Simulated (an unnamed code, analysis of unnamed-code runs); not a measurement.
# Local vibrational mode of the Li vacancy with H in LiTaO3 (PBE), part 2 of 2

How near does this set-up come to the measured local vibrational mode? Subject: Li vacancy with H in LiTaO3. Set-up: PBE, 80-site cell, measured lattice, 420 eV, k: the single point 1/4 1/4 1/4. The model is a cell of 80 host atoms with 1 Li taken out and 1 H put in. The frequencies come from force constants among the defect atom and its neighbours, with the masses of the isotopes named. The measured lattice removes the functional's error in the volume.

unnamed code; PBE, 80-site cell, measured lattice, 420 eV, k: the single point 1/4 1/4 1/4.

So far: Starting point; Relaxation, charge 0.

## (2) Relaxation, charge 0 (continued)

Level of this step: plane-wave PAW DFT, PBE; relaxation of all atoms of a defect supercell (unnamed code).

Relaxation path:

| step | energy less that of the first step (eV) | largest force component (eV/Å) |
| --- | --- | --- |
| 1 | 0.0000 | 3.4088 |
| 2 | -0.8762 | 0.9222 |
| 3 | -0.9632 | 0.6001 |
| 4 | -1.0054 | 0.2373 |
| 5 | -1.0255 | 0.6169 |
| 6 | -1.0356 | 0.1431 |
| 7 | -1.0379 | 0.0865 |
| 8 | -1.0334 | 0.1141 |
| 9 | -1.0389 | 0.0181 |
| 10 | -1.0389 | 0.0101 |
| 11 | -1.0390 | 0.0168 |
| 12 | -1.0391 | 0.0032 |

Relaxation steps 8, 10 were tried and not accepted.

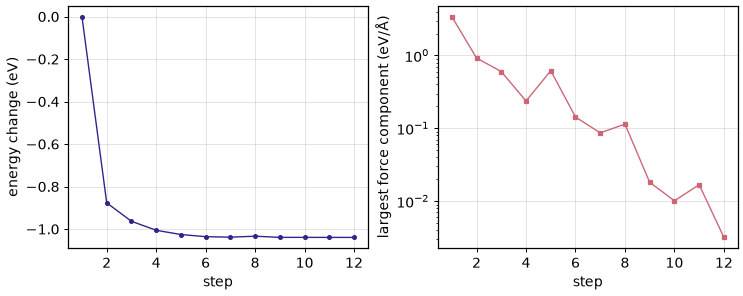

Energy and largest force along the relaxation.

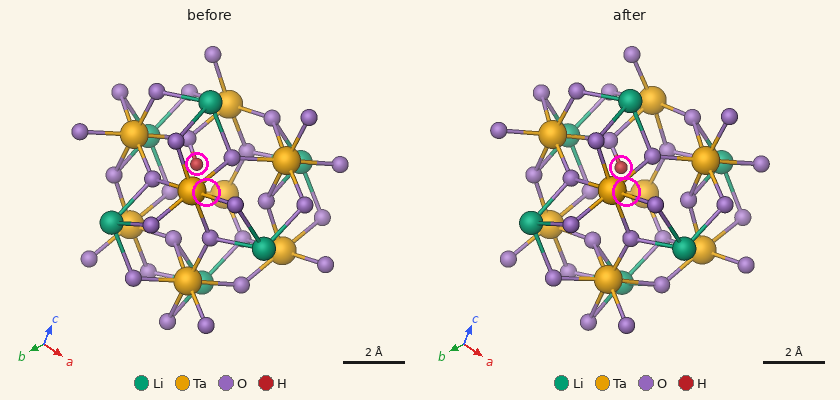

Before and after: the atoms that start within 5 Å of the centre. H80, which moves most, is ringed if it is among them. A ring with no atom in it marks the empty centre.

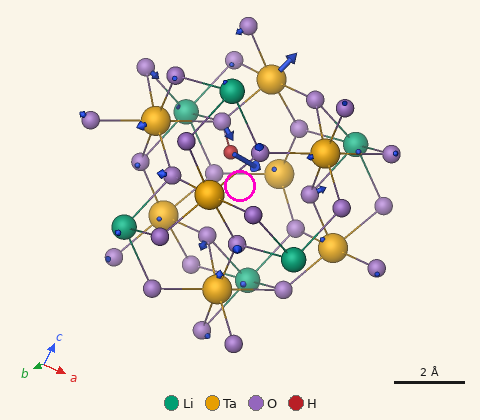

Displacements in the relaxation from the typed sites near the centre, exaggerated; the longest in the cell stands for 0.28 Å. A ring marks the centre wherever it is empty.

The atoms that moved most (Å, from the sites as typed, ahead of the random displacement):

```csv
atom,dx,dy,dz,length
H80,0.120,0.098,0.235,0.281
Ta13,0.072,-0.123,0.078,0.163
Li62,-0.013,0.002,0.102,0.103
O37,0.059,0.074,0.010,0.095
Li1,-0.015,-0.089,0.011,0.091
Ta34,-0.043,0.024,-0.052,0.072
O68,0.024,0.021,-0.061,0.069
O39,-0.046,-0.004,-0.050,0.068
```

Neighbours of the ideal centre at the end:

| atom | distance (Å) |
| --- | --- |
| H80 | 1.020 |
| O37 | 1.936 |
| O56 | 2.079 |
| O65 | 2.089 |
| O60 | 2.367 |
| O68 | 2.374 |
| O39 | 2.377 |
| Ta3 | 3.010 |
| Ta64 | 3.014 |
| Ta54 | 3.027 |

Neighbours of the added atoms: H80: O37 0.98, O56 2.48, O65 2.57 Å.

Numbers from this step:

| Property | Result |
| --- | --- |
| free energy | -189334.6712 eV |

The relaxation ends 13 meV an atom lower than the displaced start, with a largest force component of 0.0032 eV/Å.

## (3) Local vibrational modes

A local mode lives on the defect and the atoms next to it, so only the sites listed in the input are displaced, which costs far fewer SCF runs than the whole cell would.

This step: plane-wave PAW DFT, PBE; finite-displacement force constants among the atoms nearest to a defect, the others at rest.

Contents of modes/input.yaml:

```yaml
crystal:
  lattice:
    - [5.15399998, 2.97566324, 9.18866661]
    - [-5.15399998, 2.97566324, 9.18866661]
    - [0.0, -5.95132659, 9.18866658]
  atoms:
    - { symbol: Li, position: [0.35267264, 0.355694862, 0.36906884] }
    - { symbol: Li, position: [0.113024752, 0.106987069, 0.104481553] }
    - { symbol: Ta, position: [0.500015705, 0.500315951, 0.500882881] }
[... 30 atom lines left out ...]
    - { symbol: Ta, position: [0.245199205, 0.753582523, 0.745166021] }
[... 2 atom lines left out ...]
    - { symbol: O, position: [0.452799281, 0.635956353, 0.808134764] }
[... 1 atom line left out ...]
    - { symbol: O, position: [0.380575253, 0.695119441, 0.564754854] }
[... 14 atom lines left out ...]
    - { symbol: Ta, position: [0.746542475, 0.253937534, 0.747377823] }
[... 1 atom line left out ...]
    - { symbol: O, position: [0.820041274, 0.436292628, 0.641686037] }
[... 3 atom lines left out ...]
    - { symbol: O, position: [0.562654004, 0.382919879, 0.694836463] }
[... 3 atom lines left out ...]
    - { symbol: Ta, position: [0.746721547, 0.746213757, 0.255482373] }
    - { symbol: O, position: [0.639167868, 0.82224747, 0.436171476] }
[... 1 atom line left out ...]
    - { symbol: O, position: [0.941867011, 0.636841979, 0.316541346] }
    - { symbol: O, position: [0.693895113, 0.562838288, 0.382428801] }
[... 11 atom lines left out ...]
    - { symbol: H, position: [0.548042781, 0.626065954, 0.714534438] }
basis:
  ecutwfc: 420
  xc_grid: 2
hamiltonian:
  xc: pbe
kpoints:
  mp_grid: { grid: [1, 1, 1], shift: [0.25, 0.25, 0.25] }
scf:
  occupations: { method: fermi_dirac, width: 0.01 }
  max_iter: 120
output: {}
checkpoint:
  read: "../relax.run"
phonons:
  supercell: [1, 1, 1]
  displaced_sites: [12, 36, 55, 64, 79]
```

Command:

```bash
$ dft run input.yaml --threads 2 --pin off --max-ram 3768MiB --backend cpu --events-out ev --progress --plain --runs-dir out
```

Numbers of over 12 decimals in the logs are rounded to 6 here.

The log of the run:

```text
[...]
Crystal: 80 atoms, lattice volume = 845.536 Å³
Basis set: ecut = 420 eV, 16489 PW (Γ), exchange–correlation on 150×150×150 points (8 copies of the dense FFT grid, shifted against one another)
Bands: 351, of which v1, the nominal top of the filled ones, is band 271 counted from 1 (270 counted from 0)
Symmetry: 1 space group operations
k-points: 1
[...]
iter 1 solved again at ethr=4.71e-12 eV; its pass at ethr=3.10e-3 eV (dr2=2.55e-8 eV) is discarded
[...]
SCF iter   5: F=-189334.671171 eV  HF=-189334.671171 eV  |F-HF|=2.91e-11  |Δ(HF+E_count)|=    0.00e0  Δρ=6.29e-8  dr2=2.40e-11  ethr=1.00e-12  ⟨swp⟩=4.0  Hψ=1072  notcnv=0
SCF 1 converged in 5 iterations: F = -189334.671171 eV  dr2 = 2.40e-11
[...]
SCF 2 converged in 9 iterations: F = -189334.671097 eV  dr2 = 3.18e-12
[...]
symmetry images taken by strict's conditions (phonons.symmetry_images: auto; settled by no image being taken that strict refuses)
  force constants formed among 5 of 80 sites (Ta 12, O 36, O 55, O 64, H 79); the other 75 at rest. The modes move the named sites alone.
  the frequencies, the zero-point energy and the sums are of the block with the acoustic sum rule laid on its rows. Row sums over every site: 1.6e-4 eV/Å² at the most
  transpose residual: 4.7e-4 eV/Å²
  largest component of a force at the reference: 3.2e-3 eV/Å on a named site, 2.3e-3 eV/Å on a site at rest
  frequencies among the named sites at Γ of the cell (cm⁻¹): 189.45 211.41 221.73 250.65 294.47 299.97 345.96 366.53 371.57 505.30 518.62 707.85 712.20 947.86 3574.83
  unstable modes among the named sites: 0
  frequencies as built, with no sum rule (cm⁻¹): 189.45 211.41 221.73 250.64 294.47 299.97 345.96 366.54 371.57 505.30 518.61 707.85 712.20 947.84 3574.83
  zero-point energy: 0.590066 eV/cell   skipped modes (ω ≤ 0): 0
  not written: the harmonic force-constant file, the file of eigenvectors (these modes' are written with the force constants), the density of states and the dispersion, which are of every site
[key lines of the parts left out:]
SCF converged after 5 iterations
Free energy (F): -189334.671171 eV
Fermi energy:    9.614137 eV
```

It took 6.5 min on 2 threads of Intel Xeon 6975P-C (Granite Rapids), shared host; peak memory 2 GiB; 13 min of CPU time.

The column dr2 measures how far the density is from self-consistency, as an energy; F and HF (Harris–Foulkes) agree once it is small.

Read from the output:

| Quantity | Value |
| --- | --- |
| free energy | -189334.6712 eV |

The modes with the largest weight on the probed atoms (the light atom of a pair), for the masses of each isotope. Modes of the displaced atoms (local only where they lie over the host's phonons):

```csv
isotopes,mode (cm⁻¹),share of the defect atoms
H,3575,0.942
H,947.9,0.919
H,518.7,0.84
D,2602,0.889
D,699.5,0.36
D,400.2,0.56
```

## (4) Results

```yaml
distance_from_the_defect_atom_to_its_nearest_neighbour: 0.978 Å
o_h_stretch_1h: 3575 cm⁻¹
time_of_the_whole_chain: 9.1 min on 2 threads
```

In words: O-H stretch, 1H: computed 3575 cm⁻¹, measured 3475 cm⁻¹; 100 cm⁻¹ (3 %) above the measurement. The computed value is harmonic, while the measured line is the anharmonic fundamental, which for X–H stretches usually lies a few per cent lower. Only the named neighbours move, so modes near the host's band are approximate.

[Logs are printed without paths, hosts, clocks, repeated set-up lines and the standing remarks that a program may print on its own settings, such as how far it seeks lower states.]

[Hosts, paths, dates, database ids (printed as entryN), source tags and the programs' standing remarks are cut or masked in the printed files.]

[For some hosts the program warned that the k-mesh of the response run may be too coarse for force constants and the static dielectric constant; such warnings are not shown here.]
